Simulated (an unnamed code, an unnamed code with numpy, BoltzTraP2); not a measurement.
# NaCoO2: polar coupling, polarons and model mobilities

Wanted: Fröhlich constants, polaron energies and a first estimate of mobilities in NaCoO2. The cell was relaxed beforehand at this level; its volume lies 4.0 % under that of the starting entry.

Method: DFT LDA, scalar-relativistic, plane waves, PAW, in the unnamed code.

The experiments to compare with:

“Evidence of a single nonmagnetic Co3+ state in the Na1CoO2 cobaltate” (2005, arxiv:cond-mat/0505668) reports for NaCoO2, rhombohedral layered, by powder XRD, Rietveld (solid-state reaction powder, 300 K): lattice constant a (a, hexagonal setting) 2.88826 ± 5e-05 Å [room-temperature value]; lattice constant c (c, hexagonal setting) 15.5989 ± 0.0002 Å [room-temperature value].

For NaCoO2, alpha, three-layer hexagonal cell (polycrystalline, solid-state reaction at 500 C, 300 K), “Raman Spectroscopy Study of alpha-, beta-, gamma-NaxCoO2 and gamma-(Ca,Sr)xCoO2” (2006, arxiv:cond-mat/0602489) gives, by Raman, 514.5 nm excitation: Raman mode (Eg, in-plane O vibration) 486.5 cm⁻¹; Raman mode (A1g, out-of-plane O vibration) 586.4 cm⁻¹.

**1. Starting point**

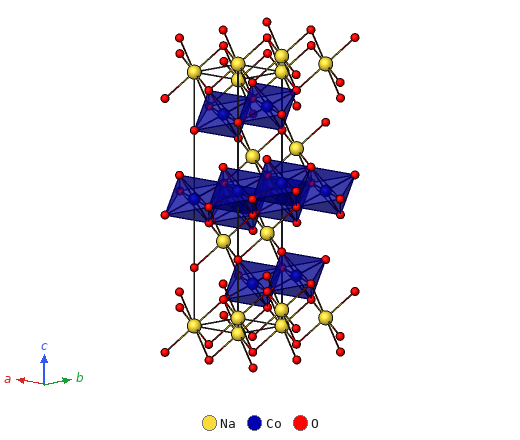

The starting structure, seen from a free direction (sodium yellow, cobalt blue, oxygen red). 1×2×1 cells are drawn. This picture shows the conventional cell, with its axes. Some periodic images of atoms are drawn too.

**2. Tight relaxation**

The runs that follow take small differences, which need a base closer to rest than an ordinary relaxation gives.

Contents of input.yaml:

```yaml
crystal:
  lattice:
    - [1.4289570682, 0.8250089106, 5.0216045946]
    - [-1.4289570682, 0.8250089106, 5.0216045946]
    - [0.0, -1.6500173333, 5.0216046748]
  atoms:
    - { symbol: Na, position: [1.0, 0.0, 0.0] }
    - { symbol: Co, position: [0.5, 0.5, 0.5] }
    - { symbol: O, position: [0.2295984171, 0.2295984171, 0.2295984171] }
    - { symbol: O, position: [0.7704015829, 0.7704015829, 0.7704015829] }
kpoints:
  mp_grid: { grid: [12, 12, 12] }
hamiltonian:
  xc: lda
scf:
  occupations: { method: fixed }
output:
  forces: true
  stress: true
  eigenvalues: true
relax:
  adjacent_minimum: "off"
  f_tol: 0.001
  max_steps: 60
  cell: { stress_tol: 0.01 }
```

Started as:

```sh
$ dft run input.yaml --threads 2 --pin off --max-ram 5120MiB --backend cpu --events-out ev --progress --plain --runs-dir out
```

Numbers of over 12 decimals in the logs are rounded to 6 here.

The log of the run:

```text
[...]
cell:  # Å, volume = 35.5185 Å³
    - [1.428830, 0.824935, 5.022300]
    - [-1.428830, 0.824935, 5.022300]
    - [0, -1.649870, 5.022300]
  atoms:
    - { symbol: Na, position: [1.0, 5.551115123125783e-17, -5.551115123125783e-17] }
    - { symbol: Co, position: [0.5, 0.5, 0.500000] }
    - { symbol: O, position: [0.229601, 0.229601, 0.229601] }
    - { symbol: O, position: [0.770399, 0.770399, 0.770399] }
[key lines of the parts left out:]
SCF converged after 6 iterations
Free energy (F): -7640.527830 eV
Fermi energy:    11.566556 eV
P = ⅓ Tr σ = -0.0011 GPa (-0.011 kbar)
```

Run time: 5.1 s. Hardware: 2 threads of AMD EPYC 9R45, shared host; peak memory 0.5 GiB; 10 s of CPU time.

This run has no spin polarisation, although Co can carry a moment.

Little changed from the start: no atom moved by 0.005 Å and no cell edge by 0.1 %.

This step gave:

* free energy: -7640.5278 eV
* pressure: -0.001083 GPa
* energy per atom: -1910.1320 eV
* volume per atom: 8.880 Å³
* VBM k: 0.3333, 0.3333, -0.5
* CBM k: 0.25, 0.25, -0.5
* gap on the ground-state mesh: 0.8431 eV
* direct gap on the ground-state mesh: 0.9216 eV

**3. Curvature at the band edges**

The curvature is taken from levels at small steps around each extremum, in 13 directions and at two step lengths.

Contents of input.yaml:

```yaml
crystal:
  lattice:
    - [1.4288297105, 0.8249353807, 5.022300381]
    - [-1.4288297105, 0.8249353807, 5.022300381]
    - [0.0, -1.6498702733, 5.0223004612]
  atoms:
    - { symbol: Na, position: [1.0, 0.0, 0.0] }
    - { symbol: Co, position: [0.5, 0.5, 0.5] }
    - { symbol: O, position: [0.2296013451, 0.2296013451, 0.2296013451] }
    - { symbol: O, position: [0.7703986549, 0.7703986549, 0.7703986549] }
kpoints:
  mp_grid: { grid: [12, 12, 12] }
hamiltonian:
  xc: lda
scf:
  occupations: { method: gaussian, width: 0.01 }
  n_extra_bands: 10
output:
  eigenvalues: true
  eigenstates:
    kpoints:
      - [0.233628238, 0.233628238, -0.497549736]
      - [0.235447481, 0.231808996, -0.497549736]
      - [0.234678578, 0.234678578, -0.499650416]
      - [0.24002283, 0.24002283, -0.491155145]
      - [0.23565734, 0.233084542, -0.499035141]
      - [0.234171934, 0.231599137, -0.496064331]
      - [0.239436296, 0.236863498, -0.493028077]
      - [0.230392978, 0.22782018, -0.502071395]
      [... 151 more points cut here ...]
checkpoint:
  read: start.run
  write: ck
  compress: false
  write_wavefunctions: false
  write_every: 100000
```

The log of the run:

```text
[...]
Crystal: 4 atoms, lattice volume = 35.518 Å³
Basis set: ecut = 420 eV, 689 PW (Γ), FFT grids on a1−a3, a2−a3, a3
Bands: 29, of which v1, the nominal top of the filled ones, is band 19 counted from 1 (18 counted from 0)
Symmetry: 12 space group operations
[...]
k-points: 189 of 1728
[...]
--- Band table (eV; the first three rows and the last of 189) ---
  k-point 0: bands = [... 15 lower, 9.0771, 10.2226, 10.2226, 11.3690, 13.5654, 13.5654, 15.4761, 19.5117, ... 6 higher]
  k-point 1: bands = [... 15 lower, 8.9615, 10.3895, 10.4515, 11.3922, 13.3576, 13.5123, 15.7795, 19.8131, ... 6 higher]
  k-point 2: bands = [... 15 lower, 9.0626, 10.5456, 10.7991, 11.4298, 12.9101, 13.3998, 16.5511, 20.4478, ... 6 higher]
  k-point 188: bands = [... 15 lower, 9.0046, 10.2274, 10.2274, 11.4940, 13.6208, 13.6208, 17.1636, 18.8025, ... 6 higher]
[key lines of the parts left out:]
SCF converged after 2 iterations
Free energy (F): -7640.527830 eV
Fermi energy:    11.988124 eV
```

Wall time 1.9 s (2 threads); peak memory 0.47 GiB; 3.6 s of CPU time.

Numbers from this step:

| Item | Value |
| --- | --- |
| gap | 0.8265 eV |
| least direct gap at the extrema | 0.9418 eV |

Principal masses from central differences at 0.008 and 0.03 1/Å; none where several bands meet, where no mass tensor could be fitted or where the gap at the point is too small for a parabola. Band extrema:

```tsv
band	point	k1	k2	k3	valleys in the zone	degeneracy	E - E_VBM (eV)	direct gap there (eV)	m1 (m_e)	m2 (m_e)	m3 (m_e)	DOS mass of one valley (m_e)	conductivity mass (m_e)	non-parabolicity (1/eV)
conduction	(0.23,0.23,0.5)	0.2336	0.2336	-0.4975	6	1	0.8265	0.9418	0.667	1.36	1.71	1.16	1.06	-
valence	(0.38,0.38,0.54)	0.3845	0.3845	-0.4597	6	1	0	1.298	2.14	5.3	10.6	4.93	4	-
valence	Γ-S_0 0.73	0	0.2499	-0.25	6	1	-0.2199	1.461	1.89	3.42	7.41	3.64	3.14	-
```

The refined gap is 0.827 eV, 17 meV under the value on the ground-state mesh, which misses an extremum.

**4. Deformation potentials**

Levels of different cells share no zero. Differences between bands need none; single edges are taken against a deep semicore band.

This step: DFT LDA, scalar-relativistic, plane waves, PAW (unnamed code with numpy post-processing).

This step gave:

* modulus for uniform scaling (Voigt): 172.9 GPa
* conduction volume potential: -2.789 eV, from the deepest semicore band
* valence volume potential: -0.734 eV, from the deepest semicore band
* longitudinal constants: 368.2, 368.2, 244.6 GPa, along x, y and z of the run's Cartesian frame, ions relaxed
* effective acoustic potentials: 2.87, 0.87 eV, electrons and holes, as the scattering model takes them: the volume part, with a shear part where a uniaxial potential or b and d were obtained; below cubic symmetry the r.m.s. over the strain directions that were run, each counted once
* bulk modulus: 165.6 GPa
* volume deformation potential of the gap: -2.055 eV, dE_gap/dlnV
* pressure coefficient of the gap: 11.2 meV/GPa

Central differences at +-0.005; hydro per unit volume strain; mean over a degenerate set; potential at the nuclei: smooth potential under a Gaussian of 0.2 Å, mean over atoms; neither reference gives absolute potentials. Deformation, by row:

```tsv
strain	band	point	kx (Å⁻¹)	ky (Å⁻¹)	kz (Å⁻¹)	dE/d(strain), from the electrostatic potential at the nuclei (eV)	the same from the deepest semicore band (eV)	lowest branch less the mean (eV)	highest branch less the mean (eV)
hydro	conduction	(0.23,0.23,0.5)	0	0.683	-0.404	-	-2.789	-	-
hydro	valence	(0.38,0.38,0.54)	0	0.396	-0.546	-	-0.734	-	-
xx	conduction	(0.23,0.23,0.5)	0	0.683	-0.404	-	-1.028	-	-
xx	conduction	(0.23,0.23,0.5)	0.591	-0.341	-0.404	-	-4.058	-	-
xx	valence	(0.38,0.38,0.54)	0	0.396	-0.546	-	-0.409	-	-
xx	valence	(0.38,0.38,0.54)	0.343	-0.198	-0.546	-	-0.619	-	-
zz	conduction	(0.23,0.23,0.5)	0	0.683	-0.404	-	-2.26	-	-
zz	valence	(0.38,0.38,0.54)	0	0.396	-0.546	-	-1.093	-	-
```

One per cent more volume, by uniform scaling, moves the gap of 0.83 eV by -21 meV.

**5. Linear response at Γ**

Polar scattering is set by the two dielectric constants and the longitudinal optical modes, which linear response at the zone centre gives.

This step: DFT LDA, scalar-relativistic, plane waves, PAW (unnamed code).

input.yaml, the sections that differ from step 3:

```yaml
scf:
  occupations: { method: fixed }
output:
  eigenvalues: true
phonons:
  method: dfpt
  dielectric: true
  rigid_motions: translations
# crystal, kpoints, hamiltonian: as in step 3
# checkpoint: removed
```

The log of the run:

```text
[...]
Crystal: 4 atoms, lattice volume = 35.518 Å³
Basis set: ecut = 420 eV, 689 PW (Γ), exchange–correlation on 72×72×72 points (8 copies of the dense FFT grid, shifted against one another)
Bands: 23, of which v1, the nominal top of the filled ones, is band 19 counted from 1 (18 counted from 0)
Symmetry: 12 space group operations
k-points: 476 of 1728 (irreducible under 2 space group operations, time reversal used)
[...]
optical modes at Γ + LO–TO along q̂ = [1.0000, 0.0000, 0.0000]:
      ω (cm⁻¹)  modes    IR ((D/Å)²/amu)
[...]
optical modes at Γ + LO–TO along q̂ = [0.0000, 1.0000, 0.0000]:
      ω (cm⁻¹)  modes    IR ((D/Å)²/amu)
[...]
optical modes at Γ + LO–TO along q̂ = [0.0000, 0.0000, 1.0000]:
      ω (cm⁻¹)  modes    IR ((D/Å)²/amu)
[...]
488.56      2             0.0000
        565.01      2            23.0295
        596.18      1             0.0000
        613.80      1             4.6800
[key lines of the parts left out:]
SCF converged after 10 iterations
Free energy (F): -7640.527832 eV
Fermi energy:    11.566558 eV
```

Wall time 1.9 min (2 threads); peak memory 1.8 GiB.

This step gave:

```
VBM k       : 0.3333, -0.5, 0.3333
CBM k       : 0.25, -0.5, 0.25
point group : -3m
```

ε∞:

```
10.30  0.00  0.00
 0.00 10.30  0.00
 0.00  0.00  4.23
```

ε₀ (ions relaxed, fixed cell):

```
13.08  0.00  0.00
 0.00 13.08  0.00
 0.00  0.00  6.42
```

Born charge (rows field, columns displacement) (e), principal values of the symmetric part by kind of site:

```tsv
atom	atoms with these values	low	middle	high	mean
Na1	1	0.92	0.92	1.51	1.12
Co2	1	0.74	2.53	2.53	1.94
O3	2	-1.73	-1.73	-1.13	-1.53
```

In full for Co2:

```
2.53 0.00 0.00
0.00 2.53 0.00
0.00 0.00 0.74
```

Transverse modes. Lines of the infrared spectrum (strongest = 100):

```tsv
position (cm⁻¹)	label	IR intensity ((D/A)^2/amu), degenerate modes summed, relative
210	Eu	3.9
316	A2u	11
489	Eg	0.0
563	A2u	16
565	Eu	100
596	A1g	0.0
```

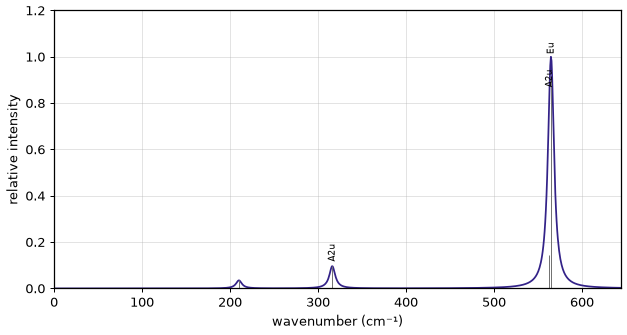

The infrared spectrum, broadened with Lorentzians of width 8 cm⁻¹; bars mark the lines.

No LO-TO term; unit eigenvectors of the mass-weighted matrix. Modes at Γ, with each element's share of the kinetic energy:

```tsv
mode	frequency (cm⁻¹)	symmetry	Na %	Co %	O %
1	0.0	-	20	52	28
2	0.0	-	20	52	28
3	0.0	-	20	52	28
4	210.1	Eu	79	18	3
5	210.1	Eu	79	18	3
6	316.2	A2u	80	16	5
7	488.6	Eg	0	0	100
8	488.6	Eg	0	0	100
9	563.0	A2u	0	33	67
10	565.0	Eu	1	30	69
11	565.0	Eu	1	30	69
12	596.2	A1g	0	0	100
```

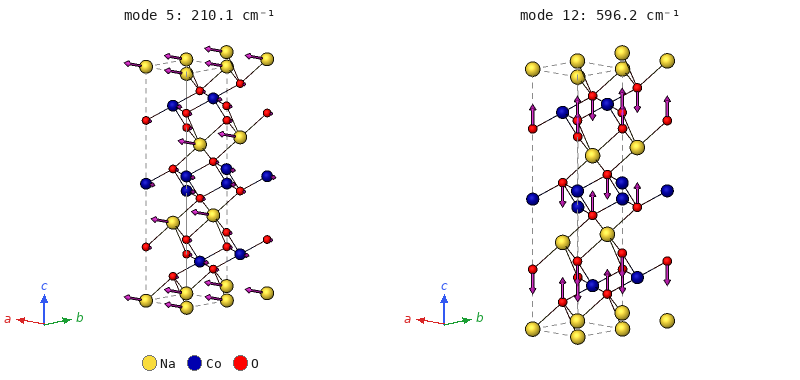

Displacement patterns of modes 5 and 12 at Γ; arrows are exaggerated. Bonds to atoms that aren't drawn are left out. 1×2×1 conventional cells are drawn. Some periodic images of atoms are drawn too.

The ions raise the dielectric constant from 8.28 to 10.9, as means over the axes. At Γ itself the modes leave out the LO-TO term; with it the longitudinal polar modes lie above their transverse partners.

**6. Polaron and mobility models**

The masses and dielectric data now enter closed formulas: Feynman's polaron for polar coupling, and, with the potentials and the stiffness, relaxation times for acoustic, polar and impurity scattering.

This step: DFT LDA, scalar-relativistic, plane waves, PAW (unnamed code with numpy post-processing).

This step gave:

* Fröhlich estimate of the gap shift: -91.3 meV, zero-point, weak-coupling estimate

Parabolic valleys; elastic rates added, polar scattering with in-scattering (Rode's ladder). Electrons at 300 K, model:

```tsv
n = N_ionised (cm^-3)	mobility (cm²/Vs)	|S| (uV/K)	conductivity (S/cm)	power factor (uW/cm K²)
1.00e15	206	1211	0.033	0.0484
1.00e16	200	1014	0.32	0.33
1.00e17	171	823	2.74	1.85
1.00e18	103	640	16.6	6.79
1.00e19	49.6	460	79.4	16.8
1.00e20	40.2	254	643	41.4
```

Parabolic valleys; elastic rates added, polar scattering with in-scattering (Rode's ladder). Holes at 300 K, model:

```tsv
n = N_ionised (cm^-3)	mobility (cm²/Vs)	|S| (uV/K)	conductivity (S/cm)	power factor (uW/cm K²)
1.00e15	28.9	1399	0.00463	0.00906
1.00e16	28.6	1201	0.0459	0.0662
1.00e17	26.9	1005	0.432	0.436
1.00e18	20.5	817	3.28	2.19
1.00e19	10.4	637	16.7	6.75
1.00e20	5.5	449	88.1	17.8
```

Isotropic Froehlich model, one effective LO mode; binding, v, w, mass and radius near 0 K, while the mobility takes v and w at 300 K. Polarons, by row:

```tsv
carrier	Froehlich alpha	alpha hw (meV)	Feynman binding energy (meV)	v	w	model mass v²/w² (band masses)	radius (Å)	Hellwarth mobility at 300 K (cm²/Vs)
electron	0.437	29.8	30.1	2.99	2.89	1.07	26.9	99.8
hole	0.901	61.5	62.5	3.05	2.83	1.16	9	11.7
```

300 K, model. The mobility by carriers; values in cm²/Vs:

```tsv
carriers (cm^-3)	electron, mobility	hole, mobility
1.0e15	206	28.9
1.0e16	200	28.6
1.0e17	171	26.9
1.0e18	103	20.5
1.0e19	49.6	10.4
1.0e20	40.2	5.5
```

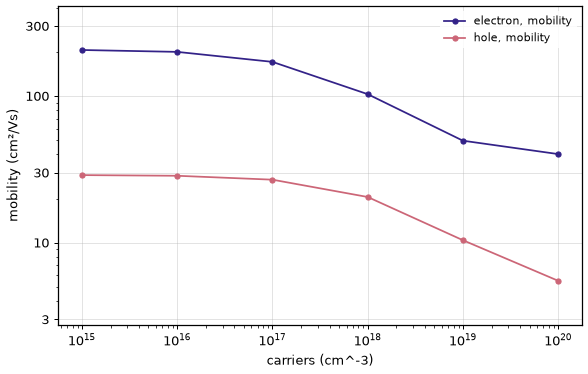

Mobility, plotted against carriers.

Models at n = N_ionised = 1e16 cm^-3; no intervalley or optical deformation scattering. The electron mobility by temperature; values in cm²/Vs:

```tsv
temperature (K)	Hellwarth polaron	acoustic	polar optical	impurity	total
100	8060	9520	58800	6050	2610
150	825	5180	4200	9880	1500
200	280	3370	1060	14100	673
300	99.8	1830	239	23500	200
400	60.6	1190	108	33900	96.4
500	45	851	66.6	45200	60.9
700	31.6	514	39.1	70100	36
```

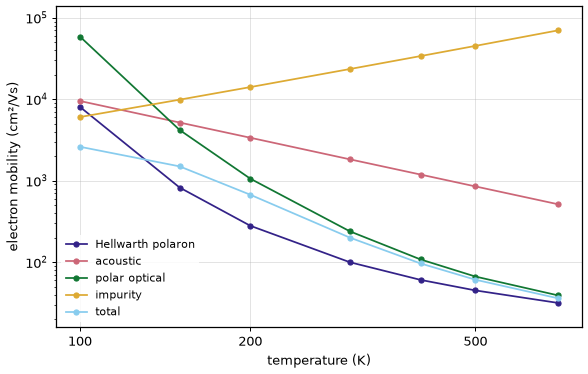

Electron mobility, plotted against temperature.

Models at n = N_ionised = 1e16 cm^-3; no intervalley or optical deformation scattering. Table of hole mobility by temperature; values in cm²/Vs:

```tsv
temperature (K)	Hellwarth polaron	acoustic	polar optical	impurity	total
100	945	3130	7560	2700	916
150	96.5	1710	540	4510	330
200	32.7	1110	136	6510	113
300	11.7	603	30.7	11000	28.6
400	7.1	392	13.9	16000	13.3
500	5.29	280	8.56	21500	8.27
700	3.75	169	5.03	33600	4.87
```

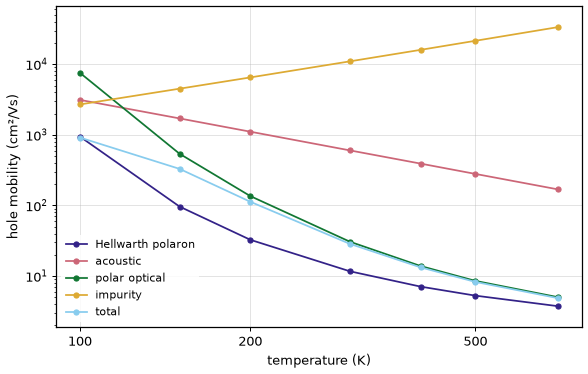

Hole mobility, plotted against temperature.

Formulas: α = (e²/4πε₀ħ)(1/ε∞ − 1/ε₀)√(m/2ħω) with the density-of-states mass of one valley; Feynman's variational v and w at temperature (Ōsaka), with Hellwarth's mobility on the conductivity mass; acoustic rate ∝ D² kT g(E)/C; Brooks–Herring impurities; elastic rates added at each energy, and the polar term solved with its in-scattering on Rode's ladder of energies E ± ħω; hydrogenic level 13.6 eV · m/ε₀² on the conductivity mass. The relaxation-time rows were computed again from the same inputs, since a first pass had left out the in-scattering and read low.

The models took:

| Quantity | Value |
| --- | --- |
| masses from | DFT LDA, scalar-relativistic, plane waves, PAW  |
| coupling from | DFT LDA, scalar-relativistic, plane waves, PAW  |
| ε∞ | 8.278  |
| ε static | 10.86  |
| LO energy | 68.28 meV, effective (Hellwarth-Biaggio B) |
| longitudinal modulus | 327 GPa |
| potential reference | deepest semicore band  |
| electron DOS mass | 1.16 m_e, one valley and band |
| electron conductivity mass | 1.06 m_e |
| electron valleys or bands | 6  |
| electron deformation potential | 2.87 eV (0.5 at least) |
| hole DOS mass | 4.93 m_e, one valley and band |
| hole conductivity mass | 4 m_e |
| hole valleys or bands | 6  |
| hole deformation potential | 0.87 eV (0.5 at least) |

**7. Summary of results**

| Item | Value |
| --- | --- |
| electron polaron | α = 0.437, binding 30.1 meV, Hellwarth mobility (polar modes) 99.8 cm²/Vs at 300 K |
| hole polaron | α = 0.901, binding 62.5 meV, Hellwarth mobility (polar modes) 11.7 cm²/Vs at 300 K |
| electron mobility, model, 300 K, 1e17 cm⁻³ | 171 cm²/Vs |
| hole mobility, model, 300 K, 1e17 cm⁻³ | 26.9 cm²/Vs |
| Fröhlich estimate of the gap shift | -91.3 meV, zero-point, weak-coupling estimate |

The relaxation-time mobilities include in-scattering, computed again from the inputs after a first pass without it. Both carriers couple weakly to the polar modes (α under 1), and a band picture holds. The continuum model cannot tell whether a carrier traps itself on a few atoms, as holes do in many halides and oxides. Two models stand side by side: the polaron model dresses the carrier and counts polar modes alone, while the relaxation-time model keeps the bare mass and adds acoustic and impurity scattering, so their mobilities need not agree. Hellwarth's formula also reads low where kT is well under the phonon energy, by about 3kT/2ħω. For electrons at 300 K and 1e16 cm⁻³ the polar optical scattering limits the model's mobility. For holes at 300 K and 1e16 cm⁻³ the polar optical scattering limits the model's mobility. The masses differ strongly by direction, which one averaged mobility hides. These are closed-form models on parabolic, isotropic bands, good for trends. They leave out intervalley, optical deformation and piezoelectric scattering, so where polar coupling is weak the mobilities can be several times too high, for holes up to ten times. Semilocal functionals usually give gaps that are too small, and light masses that are too light along with them. Heavy hole masses rest on level differences of a few meV, which the changing plane-wave count disturbs at this cutoff; they can be off by a quarter. Below cubic symmetry pressure strains the axes unequally, so the pressure coefficient is built from the potentials along the axes and differs from −a/B.

Computed beside measured:

| quantity | measured | LDA |
| --- | --- | --- |
| lattice constant a (Å) | 2.88826 | 2.858 (-1.1 %) |
| lattice constant c (Å) | 15.5989 | 15.067 (-3.4 %) |
| Raman mode, Eg, in-plane O vibration (cm⁻¹) | 486.5 | 489 (+0.4 %) |
| Raman mode, A1g, out-of-plane O … (cm⁻¹) | 586.4 | 596 (+1.7 %) |

Measured values from arxiv:cond-mat/0505668 (2005) and arxiv:cond-mat/0602489 (2006).

**Verdict.** The lattice constant a is off by -1.1 %. The lattice constant c is off by -3.4 %. The Raman mode is off by +0.4 %. The Raman mode is off by +1.7 %. The magnetic state of these runs (no moments) need not be that of the sample, so the match is not graded. For lattice constants and Raman mode the calculation has a static lattice, without zero-point motion or thermal expansion (measured at up to 300 K).

[Launcher and loader lines and one remark on files are left out of these logs.]

[Logs are printed without paths, hosts, clocks, repeated set-up lines and the standing remarks that a program may print on its own settings, such as how far it seeks lower states.]

[Hosts, paths, dates, database ids (printed as entryN), source tags and the programs' standing remarks are cut or masked in the printed files.]
